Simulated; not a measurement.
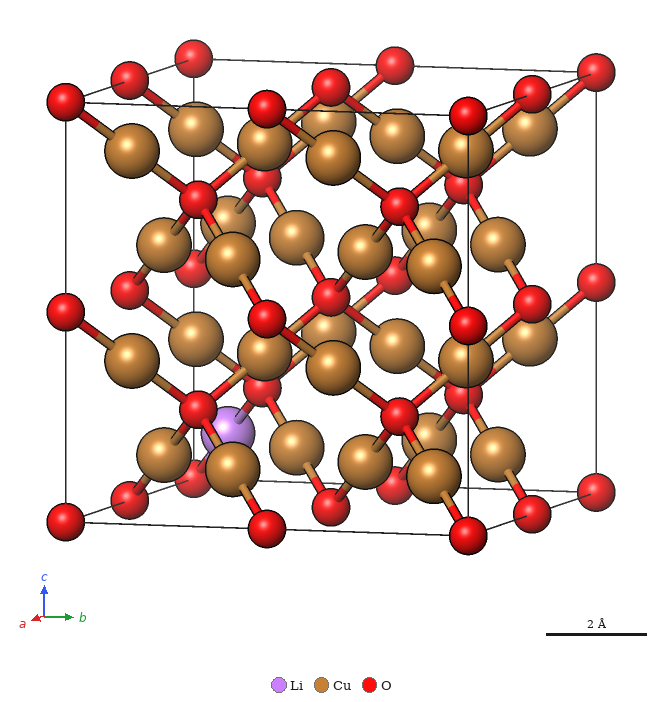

Fig. 1: The structure (ball-and-stick view of the cell of the calculation, seen slightly off an axis). An atom can appear more than once, as a periodic image.

**Run report: LiCu31O16, field-gradient calculation (part 1 of 3)**

The run: field-gradient calculation of LiCu31O16 (defect cell, 48 atoms in the cell). Method and program: DFT, PBE, dispersion d3bj, plane waves, PAW, no spin polarisation.

The structure derives from an entry of the Crystallography Open Database.

**Input file**
```yaml
crystal:
  lattice:
    - [8.52, 0.0, 0.0]
    - [0.0, 8.52, 0.0]
    - [0.0, 0.0, 8.52]
  atoms:
    - { symbol: Li, position: [0.125, 0.125, 0.125] }
    - { symbol: Cu, position: [0.125, 0.125, 0.625] }
    - { symbol: Cu, position: [0.125, 0.625, 0.125] }
    - { symbol: Cu, position: [0.125, 0.625, 0.625] }
    - { symbol: Cu, position: [0.625, 0.125, 0.125] }
    - { symbol: Cu, position: [0.625, 0.125, 0.625] }
    - { symbol: Cu, position: [0.625, 0.625, 0.125] }
    - { symbol: Cu, position: [0.625, 0.625, 0.625] }
    - { symbol: Cu, position: [0.125, 0.375, 0.375] }
    - { symbol: Cu, position: [0.125, 0.375, 0.875] }
    - { symbol: Cu, position: [0.125, 0.875, 0.375] }
    - { symbol: Cu, position: [0.125, 0.875, 0.875] }
    - { symbol: Cu, position: [0.625, 0.375, 0.375] }
    - { symbol: Cu, position: [0.625, 0.375, 0.875] }
    - { symbol: Cu, position: [0.625, 0.875, 0.375] }
    - { symbol: Cu, position: [0.625, 0.875, 0.875] }
    - { symbol: Cu, position: [0.375, 0.375, 0.125] }
    - { symbol: Cu, position: [0.375, 0.375, 0.625] }
    - { symbol: Cu, position: [0.375, 0.875, 0.125] }
    - { symbol: Cu, position: [0.375, 0.875, 0.625] }
    - { symbol: Cu, position: [0.875, 0.375, 0.125] }
    - { symbol: Cu, position: [0.875, 0.375, 0.625] }
    - { symbol: Cu, position: [0.875, 0.875, 0.125] }
    - { symbol: Cu, position: [0.875, 0.875, 0.625] }
    - { symbol: Cu, position: [0.375, 0.125, 0.375] }
    - { symbol: Cu, position: [0.375, 0.125, 0.875] }
    - { symbol: Cu, position: [0.375, 0.625, 0.375] }
    - { symbol: Cu, position: [0.375, 0.625, 0.875] }
    - { symbol: Cu, position: [0.875, 0.125, 0.375] }
    - { symbol: Cu, position: [0.875, 0.125, 0.875] }
    - { symbol: Cu, position: [0.875, 0.625, 0.375] }
    - { symbol: Cu, position: [0.875, 0.625, 0.875] }
    - { symbol: O, position: [0.0, 0.0, 0.0] }
    - { symbol: O, position: [0.0, 0.0, 0.5] }
    - { symbol: O, position: [0.0, 0.5, 0.0] }
    - { symbol: O, position: [0.0, 0.5, 0.5] }
    - { symbol: O, position: [0.5, 0.0, 0.0] }
    - { symbol: O, position: [0.5, 0.0, 0.5] }
    - { symbol: O, position: [0.5, 0.5, 0.0] }
    - { symbol: O, position: [0.5, 0.5, 0.5] }
    - { symbol: O, position: [0.25, 0.25, 0.25] }
    - { symbol: O, position: [0.25, 0.25, 0.75] }
    - { symbol: O, position: [0.25, 0.75, 0.25] }
    - { symbol: O, position: [0.25, 0.75, 0.75] }
    - { symbol: O, position: [0.75, 0.25, 0.25] }
    - { symbol: O, position: [0.75, 0.25, 0.75] }
    - { symbol: O, position: [0.75, 0.75, 0.25] }
    - { symbol: O, position: [0.75, 0.75, 0.75] }
kpoints:
  mp_grid: { grid: [2, 2, 2] }
scf:
  occupations: { method: fermi_dirac, width: 0.01 }
  lower_state_search: standard
hamiltonian:
  xc: pbe
  pseudopotentials: { kind: paw }
  dispersion: d3bj
output:
  forces: true
  stress: true
  populations: true
  efg:
    quadrupole_moments_barn: { Li: -0.0401, Cu: -0.22, O: -0.02558 }
    contact_densities: true
```

Machine: 4 threads of Arm Neoverse V2, 24 GiB of memory available, shared host.

Run as:
```bash
dft run input.yaml --threads 4 --pin off --max-ram 8192MiB --backend cpu --events-out ev --progress --plain --runs-dir out
```

**The program's output**
```
Engine: dft, aarch64-unknown-linux-gnu
Pseudopotentials: kind: paw
Pseudopotential: Li, paw, valence charge 3, recommended cutoff 420 eV (normal), Li.paw
Pseudopotential: Cu, paw, valence charge 19, recommended cutoff 420 eV (normal), Cu.paw
Pseudopotential: O, paw, valence charge 6, recommended cutoff 420 eV (normal), O.paw
Functional definition: PBE
  parameter kappa = 0.804
  parameter beta = 0.06672455060314922
  exchange = pbe_x(kappa = kappa, mu = beta*pi^2/3)
  correlation = pbe_c(beta = beta)
Crystal: 48 atoms, lattice volume = 618.470 Å³
Basis set: ecut = 420 eV, 12053 PW (Γ), exchange–correlation on 120×120×120 points (8 copies of the dense FFT grid, shifted against one another)
Bands: 413, of which v1, the nominal top of the filled ones, is band 344 counted from 1 (343 counted from 0)
Symmetry: 12 space group operations
Space group: R-3m (ITA 166), of the structure as read, at distance tolerance 8.5e-5 Å
k-points: 4 of 8
Non-local potential: Li, projectors of the file, l = 0: 3, l = 1: 2, l = 2: 1
Non-local potential: Cu, projectors of the file, l = 0: 3, l = 1: 2, l = 2: 3, l = 3: 1
Non-local potential: O, projectors of the file, l = 0: 2, l = 1: 2, l = 2: 1
PAW form: soft (Blöchl's): semilocal exchange-correlation on the pseudo side does not see the compensation charge
PAW one-centre angular grid: Li, 110 points (default); XC on 64 Gauss nodes
PAW one-centre angular grid: Cu, 590 points (default); XC on 64 Gauss nodes
PAW one-centre angular grid: O, 110 points (default); XC on 64 Gauss nodes
Initial density: superposition of atomic densities (neutral atoms: chi_scale 0, normalization atom), corrected by the library's trained network
Initial wavefunctions: pseudopotential atomic-orbital guess
Functional: x = pbe(κ = 0.804, μ = 0.2195149727645171), c = pbe(β = 0.06672455060314922)
SCF iter   1: F=—  HF=-214659.875558 eV  |F-HF|=—  |Δ(HF+E_count)|=         —  Δρ=1.84e-3  dr2=1.85e-2  ethr=1.77e-3  ⟨swp⟩=6.0  Hψ=5993  notcnv=0
preconditioner: auto → Resta (q_TF=auto, 2.777 Å⁻¹)  ε∞=11.1  [insulator: Δε(μ)=0.593 eV  Ē_g=9.857 eV  σ=0.010 eV  W_gap=1.00  n_scr=250 (ndim 8)  ℏωp=31.2 eV  f_vac=0.032  D(μ)=0.00/eV (n_scr^D=0)  ε∞_Penn≈11.1]
SCF iter   2: F=—  HF=-214659.880717 eV  |F-HF|=—  |Δ(HF+E_count)|=   5.16e-3  Δρ=1.43e-3  dr2=7.32e-3  ethr=2.69e-6  ⟨swp⟩=2.2  Hψ=2806  notcnv=0  defer=251
SCF iter   3: F=—  HF=-214659.880791 eV  |F-HF|=—  |Δ(HF+E_count)|=   7.38e-5  Δρ=9.52e-4  dr2=5.27e-3  ethr=1.06e-6  ⟨swp⟩=2.5  Hψ=2769  notcnv=0  defer=251
SCF iter   4: F=—  HF=-214659.880974 eV  |F-HF|=—  |Δ(HF+E_count)|=   1.83e-4  Δρ=3.87e-4  dr2=1.24e-3  ethr=7.67e-7  ⟨swp⟩=2.0  Hψ=2215  notcnv=0  defer=251
SCF iter   5: F=—  HF=-214659.881013 eV  |F-HF|=—  |Δ(HF+E_count)|=   3.89e-5  Δρ=2.72e-4  dr2=4.25e-4  ethr=1.80e-7  ⟨swp⟩=2.0  Hψ=2164  notcnv=0  defer=251
SCF iter   6: F=—  HF=-214659.880954 eV  |F-HF|=—  |Δ(HF+E_count)|=   5.87e-5  Δρ=1.20e-4  dr2=1.13e-4  ethr=6.17e-8  ⟨swp⟩=2.0  Hψ=2176  notcnv=0  defer=251
SCF iter   7: F=—  HF=-214659.880908 eV  |F-HF|=—  |Δ(HF+E_count)|=   4.64e-5  Δρ=6.57e-5  dr2=2.60e-5  ethr=1.64e-8  ⟨swp⟩=2.0  Hψ=2160  notcnv=0  defer=251
SCF iter   8: F=—  HF=-214659.879592 eV  |F-HF|=—  |Δ(HF+E_count)|=   1.32e-3  Δρ=4.48e-5  dr2=1.05e-5  ethr=3.78e-9  ⟨swp⟩=2.0  Hψ=2383  notcnv=0  defer=251
SCF iter   9: F=—  HF=-214659.879593 eV  |F-HF|=—  |Δ(HF+E_count)|=   6.91e-7  Δρ=2.71e-5  dr2=3.98e-6  ethr=1.53e-9  ⟨swp⟩=2.0  Hψ=2213  notcnv=0  defer=251
SCF iter  10: F=—  HF=-214659.879594 eV  |F-HF|=—  |Δ(HF+E_count)|=   1.03e-6  Δρ=3.39e-5  dr2=4.82e-6  ethr=5.78e-10  ⟨swp⟩=2.0  Hψ=2753  notcnv=0  defer=251
SCF iter  11: F=—  HF=-214659.879593 eV  |F-HF|=—  |Δ(HF+E_count)|=   6.64e-7  Δρ=7.91e-6  dr2=3.84e-7  ethr=5.78e-10  ⟨swp⟩=2.0  Hψ=2402  notcnv=0  defer=251
SCF iter  12: F=—  HF=-214659.879594 eV  |F-HF|=—  |Δ(HF+E_count)|=   6.04e-8  Δρ=3.94e-6  dr2=1.14e-7  ethr=5.58e-11  ⟨swp⟩=2.0  Hψ=2281  notcnv=0  defer=251
SCF iter  13: F=—  HF=-214659.879594 eV  |F-HF|=—  |Δ(HF+E_count)|=   1.53e-8  Δρ=5.06e-6  dr2=1.28e-7  ethr=1.45e-11  ⟨swp⟩=8.0  Hψ=6663  notcnv=0
SCF iter  14: F=-214659.879593 eV  HF=-214659.879594 eV  |F-HF|=7.32e-8  |Δ(HF+E_count)|=   3.84e-9  Δρ=4.12e-6  dr2=8.06e-8  ethr=1.45e-11  ⟨swp⟩=2.0  Hψ=4457  notcnv=0
SCF 1 converged in 14 iterations: F = -214659.879593 eV  dr2 = 8.06e-8
  greatest PAW one-centre occupation: 1.000 electrons in one spin orbital (limit 2), on the Cu atom at site 4 (counted from 0), in its partial waves of l = 0
```

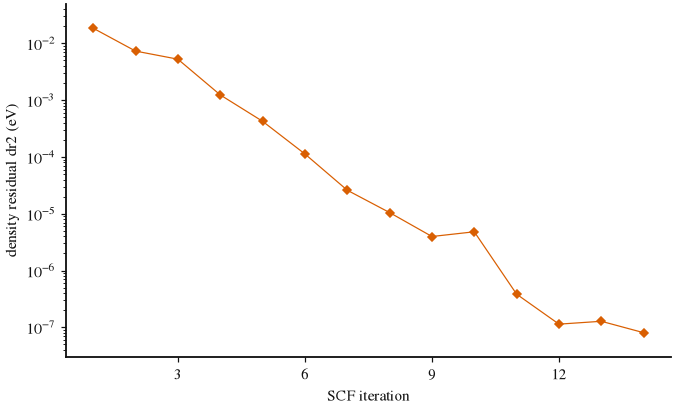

Fig. 2: Convergence of the self-consistent field: density residual dr2 against the SCF iteration. The residual falls almost steadily, with no more than small rises.

```
SCF converged after 14 iterations
Free energy (F): -214659.879593 eV
Harris-Foulkes:  -214659.879594 eV  (|F-HF|=7.32e-8)
Internal energy: -214659.879593 eV  (E = F + TS)
E sigma→0 (E₀):  -214659.879593 eV
Fermi energy:    11.005257 eV
--- Per-component energies (eV) ---
  E_band       = -14422.389194
  E_kinetic    = 12083.329841
  E_local      = -155950.367677  (includes V_loc(G=0)·N_el)
  E_nonlocal   = 12978.282994
  E_hartree    = 68135.519307
  E_xc         = -3913.482467
  E_vxc        = -5030.394180  (∫ρ·V_xc dr)
  E_paw        = -54204.202586  (= ΣΔE_a)
  E_vpaw       = -14774.296329  (= ΣTr[D̂ρ^β])
  E_aug_tail   = 0.048040  (compensation charges beyond the density's cutoff)
  E_ewald      = -93774.445595
  E_disp       = -14.561450  (pairwise vdW)
  E_smearing   = -0.000000  (= −TS)
  E_closure    = -0.000000  (closes the sum)
  Σ components = -214659.879593   (vs F -214659.879593, Δ=0.00e0)
--- Forces (eV/Å), atoms counted from 1 ---
  atom   1  Li    -0.00000000     0.00000000    -0.00000000
  atom   2  Cu     0.00000000     0.00000000     0.00000000
  atom   3  Cu     0.00000000     0.00000000     0.00000000
  atom   4  Cu     0.00000000     0.00000000     0.00000000
  atom   5  Cu     0.00000000     0.00000000     0.00000000
  atom   6  Cu     0.00000000    -0.00000000     0.00000000
  atom   7  Cu     0.00000000    -0.00000000     0.00000000
  atom   8  Cu     0.00000000     0.00000000     0.00000000
  atom   9  Cu     0.21552947    -0.12863666    -0.12863666
  atom  10  Cu    -0.00000000     0.09632421    -0.09632421
  atom  11  Cu     0.00000000    -0.09632421     0.09632421
  atom  12  Cu    -0.21552947     0.12863666     0.12863666
  atom  13  Cu     0.00373407     0.02489750     0.02489750
  atom  14  Cu    -0.00000000     0.00836900    -0.00836900
  atom  15  Cu     0.00000000    -0.00836900     0.00836900
  atom  16  Cu    -0.00373407    -0.02489750    -0.02489750
  atom  17  Cu    -0.12863666    -0.12863666     0.21552947
  atom  18  Cu     0.02489750     0.02489750     0.00373407
  atom  19  Cu     0.09632421    -0.09632421     0.00000000
  atom  20  Cu     0.00836900    -0.00836900     0.00000000
  atom  21  Cu    -0.09632421     0.09632421    -0.00000000
  atom  22  Cu    -0.00836900     0.00836900    -0.00000000
  atom  23  Cu     0.12863666     0.12863666    -0.21552947
  atom  24  Cu    -0.02489750    -0.02489750    -0.00373407
  atom  25  Cu    -0.12863666     0.21552947    -0.12863666
  atom  26  Cu     0.09632421     0.00000000    -0.09632421
  atom  27  Cu     0.02489750     0.00373407     0.02489750
  atom  28  Cu     0.00836900     0.00000000    -0.00836900
  atom  29  Cu    -0.09632421    -0.00000000     0.09632421
  atom  30  Cu     0.12863666    -0.21552947     0.12863666
  atom  31  Cu    -0.00836900    -0.00000000     0.00836900
  atom  32  Cu    -0.02489750    -0.00373407    -0.02489750
  atom  33  O      0.19525495     0.19525495     0.19525495
  atom  34  O      0.02113746     0.02113746    -0.14689058
  atom  35  O      0.02113746    -0.14689058     0.02113746
  atom  36  O     -0.01995297     0.01470691     0.01470691
  atom  37  O     -0.14689058     0.02113746     0.02113746
  atom  38  O      0.01470691    -0.01995297     0.01470691
  atom  39  O      0.01470691     0.01470691    -0.01995297
  atom  40  O     -0.00180981    -0.00180981    -0.00180981
  atom  41  O     -0.19525495    -0.19525495    -0.19525495
  atom  42  O     -0.02113746    -0.02113746     0.14689058
  atom  43  O     -0.02113746     0.14689058    -0.02113746
  atom  44  O      0.01995297    -0.01470691    -0.01470691
  atom  45  O      0.14689058    -0.02113746    -0.02113746
  atom  46  O     -0.01470691     0.01995297    -0.01470691
  atom  47  O     -0.01470691    -0.01470691     0.01995297
  atom  48  O      0.00180981     0.00180981     0.00180981
  max |Σ_I F_I| component: 1.30e-17 eV/Å
--- Stress (GPa, compression-positive) ---
       -0.811358      -0.021160      -0.021160
       -0.021160      -0.811358      -0.021160
       -0.021160      -0.021160      -0.811358
  P = ⅓ Tr σ = -0.8114 GPa (-8.114 kbar)
--- PAW observables at the nuclei: V_zz in 10²¹ V/m², potentials from the cell's mean, atoms counted from 1 ---
  atom   1  Li V_zz =    -0.523404   η = 0.0000   by run symmetry: allowed   C_q = +0.5075 MHz
            electrostatic potential = -172.409969 V   contact ρ = 94.612842 e/Å³
  atom   2  Cu V_zz =    -5.573522   η = 0.0545   by run symmetry: allowed   C_q = +29.6488 MHz
            electrostatic potential = -3756.412331 V   contact ρ = 147557.088147 e/Å³
  atom   3  Cu V_zz =    -5.573522   η = 0.0545   by run symmetry: allowed   C_q = +29.6488 MHz
            electrostatic potential = -3756.412331 V   contact ρ = 147557.088147 e/Å³
  atom   4  Cu V_zz =    -5.439309   η = 0.0531   by run symmetry: allowed   C_q = +28.9348 MHz
            electrostatic potential = -3756.372800 V   contact ρ = 147557.471268 e/Å³
  atom   5  Cu V_zz =    -5.573522   η = 0.0545   by run symmetry: allowed   C_q = +29.6488 MHz
            electrostatic potential = -3756.412331 V   contact ρ = 147557.088147 e/Å³
  atom   6  Cu V_zz =    -5.439309   η = 0.0531   by run symmetry: allowed   C_q = +28.9348 MHz
            electrostatic potential = -3756.372800 V   contact ρ = 147557.471268 e/Å³
  atom   7  Cu V_zz =    -5.439309   η = 0.0531   by run symmetry: allowed   C_q = +28.9348 MHz
            electrostatic potential = -3756.372800 V   contact ρ = 147557.471268 e/Å³
  atom   8  Cu V_zz =    -5.455530   η = 0.0000   by run symmetry: allowed   C_q = +29.0211 MHz
            electrostatic potential = -3756.400348 V   contact ρ = 147557.438664 e/Å³
  atom   9  Cu V_zz =    -5.592184   η = 0.0320   by run symmetry: allowed   C_q = +29.7480 MHz
            electrostatic potential = -3756.432306 V   contact ρ = 147558.326094 e/Å³
  atom  10  Cu V_zz =    -5.178847   η = 0.3046   by run symmetry: allowed   C_q = +27.5493 MHz
            electrostatic potential = -3756.313936 V   contact ρ = 147557.899013 e/Å³
  atom  11  Cu V_zz =    -5.178847   η = 0.3046   by run symmetry: allowed   C_q = +27.5493 MHz
            electrostatic potential = -3756.313936 V   contact ρ = 147557.899013 e/Å³
  atom  12  Cu V_zz =    -5.592184   η = 0.0320   by run symmetry: allowed   C_q = +29.7480 MHz
            electrostatic potential = -3756.432306 V   contact ρ = 147558.326094 e/Å³
  atom  13  Cu V_zz =    -5.475651   η = 0.0590   by run symmetry: allowed   C_q = +29.1281 MHz
            electrostatic potential = -3756.397154 V   contact ρ = 147557.177467 e/Å³
  atom  14  Cu V_zz =    -5.400532   η = 0.0305   by run symmetry: allowed   C_q = +28.7285 MHz
            electrostatic potential = -3756.385050 V   contact ρ = 147557.413279 e/Å³
  atom  15  Cu V_zz =    -5.400532   η = 0.0305   by run symmetry: allowed   C_q = +28.7285 MHz
            electrostatic potential = -3756.385050 V   contact ρ = 147557.413279 e/Å³
  atom  16  Cu V_zz =    -5.475651   η = 0.0590   by run symmetry: allowed   C_q = +29.1281 MHz
            electrostatic potential = -3756.397154 V   contact ρ = 147557.177467 e/Å³
  atom  17  Cu V_zz =    -5.592184   η = 0.0320   by run symmetry: allowed   C_q = +29.7480 MHz
            electrostatic potential = -3756.432306 V   contact ρ = 147558.326094 e/Å³
  atom  18  Cu V_zz =    -5.475651   η = 0.0590   by run symmetry: allowed   C_q = +29.1281 MHz
            electrostatic potential = -3756.397154 V   contact ρ = 147557.177467 e/Å³
  atom  19  Cu V_zz =    -5.178847   η = 0.3046   by run symmetry: allowed   C_q = +27.5493 MHz
            electrostatic potential = -3756.313936 V   contact ρ = 147557.899013 e/Å³
  atom  20  Cu V_zz =    -5.400532   η = 0.0305   by run symmetry: allowed   C_q = +28.7285 MHz
            electrostatic potential = -3756.385050 V   contact ρ = 147557.413279 e/Å³
  atom  21  Cu V_zz =    -5.178847   η = 0.3046   by run symmetry: allowed   C_q = +27.5493 MHz
            electrostatic potential = -3756.313936 V   contact ρ = 147557.899013 e/Å³
  atom  22  Cu V_zz =    -5.400532   η = 0.0305   by run symmetry: allowed   C_q = +28.7285 MHz
            electrostatic potential = -3756.385050 V   contact ρ = 147557.413279 e/Å³
  atom  23  Cu V_zz =    -5.592184   η = 0.0320   by run symmetry: allowed   C_q = +29.7480 MHz
            electrostatic potential = -3756.432306 V   contact ρ = 147558.326094 e/Å³
  atom  24  Cu V_zz =    -5.475651   η = 0.0590   by run symmetry: allowed   C_q = +29.1281 MHz
            electrostatic potential = -3756.397154 V   contact ρ = 147557.177467 e/Å³
  atom  25  Cu V_zz =    -5.592184   η = 0.0320   by run symmetry: allowed   C_q = +29.7480 MHz
            electrostatic potential = -3756.432306 V   contact ρ = 147558.326094 e/Å³
  atom  26  Cu V_zz =    -5.178847   η = 0.3046   by run symmetry: allowed   C_q = +27.5493 MHz
            electrostatic potential = -3756.313936 V   contact ρ = 147557.899013 e/Å³
  atom  27  Cu V_zz =    -5.475651   η = 0.0590   by run symmetry: allowed   C_q = +29.1281 MHz
            electrostatic potential = -3756.397154 V   contact ρ = 147557.177467 e/Å³
  atom  28  Cu V_zz =    -5.400532   η = 0.0305   by run symmetry: allowed   C_q = +28.7285 MHz
            electrostatic potential = -3756.385050 V   contact ρ = 147557.413279 e/Å³
  atom  29  Cu V_zz =    -5.178847   η = 0.3046   by run symmetry: allowed   C_q = +27.5493 MHz
            electrostatic potential = -3756.313936 V   contact ρ = 147557.899013 e/Å³
  atom  30  Cu V_zz =    -5.592184   η = 0.0320   by run symmetry: allowed   C_q = +29.7480 MHz
            electrostatic potential = -3756.432306 V   contact ρ = 147558.326094 e/Å³
  atom  31  Cu V_zz =    -5.400532   η = 0.0305   by run symmetry: allowed   C_q = +28.7285 MHz
            electrostatic potential = -3756.385050 V   contact ρ = 147557.413279 e/Å³
  atom  32  Cu V_zz =    -5.475651   η = 0.0590   by run symmetry: allowed   C_q = +29.1281 MHz
            electrostatic potential = -3756.397154 V   contact ρ = 147557.177467 e/Å³
  atom  33  O  V_zz =    -5.315179   η = 0.0000   by run symmetry: allowed   C_q = +3.2876 MHz
            electrostatic potential = -623.712118 V   contact ρ = 2156.348628 e/Å³
  atom  34  O  V_zz =    +0.395412   η = 0.3494   by run symmetry: allowed   C_q = -0.2446 MHz
            electrostatic potential = -622.907057 V   contact ρ = 2155.856875 e/Å³
  atom  35  O  V_zz =    +0.395412   η = 0.3494   by run symmetry: allowed   C_q = -0.2446 MHz
            electrostatic potential = -622.907057 V   contact ρ = 2155.856875 e/Å³
  atom  36  O  V_zz =    -0.155774   η = 0.0046   by run symmetry: allowed   C_q = +0.0963 MHz
            electrostatic potential = -622.969753 V   contact ρ = 2155.832165 e/Å³
  atom  37  O  V_zz =    +0.395412   η = 0.3494   by run symmetry: allowed   C_q = -0.2446 MHz
            electrostatic potential = -622.907057 V   contact ρ = 2155.856875 e/Å³
  atom  38  O  V_zz =    -0.155774   η = 0.0046   by run symmetry: allowed   C_q = +0.0963 MHz
            electrostatic potential = -622.969753 V   contact ρ = 2155.832165 e/Å³
  atom  39  O  V_zz =    -0.155774   η = 0.0046   by run symmetry: allowed   C_q = +0.0963 MHz
            electrostatic potential = -622.969753 V   contact ρ = 2155.832165 e/Å³
  atom  40  O  V_zz =    -0.100046   η = 0.0000   by run symmetry: allowed   C_q = +0.0619 MHz
            electrostatic potential = -622.980831 V   contact ρ = 2155.848132 e/Å³
  atom  41  O  V_zz =    -5.315179   η = 0.0000   by run symmetry: allowed   C_q = +3.2876 MHz
            electrostatic potential = -623.712118 V   contact ρ = 2156.348628 e/Å³
  atom  42  O  V_zz =    +0.395412   η = 0.3494   by run symmetry: allowed   C_q = -0.2446 MHz
            electrostatic potential = -622.907057 V   contact ρ = 2155.856875 e/Å³
  atom  43  O  V_zz =    +0.395412   η = 0.3494   by run symmetry: allowed   C_q = -0.2446 MHz
            electrostatic potential = -622.907057 V   contact ρ = 2155.856875 e/Å³
  atom  44  O  V_zz =    -0.155774   η = 0.0046   by run symmetry: allowed   C_q = +0.0963 MHz
            electrostatic potential = -622.969753 V   contact ρ = 2155.832165 e/Å³
  atom  45  O  V_zz =    +0.395412   η = 0.3494   by run symmetry: allowed   C_q = -0.2446 MHz
```

Run time: the run behind this (48 atoms in its input) needed 46 s of wall time on 4 threads of Arm Neoverse V2. The machine was shared with other jobs. The program was a development build.
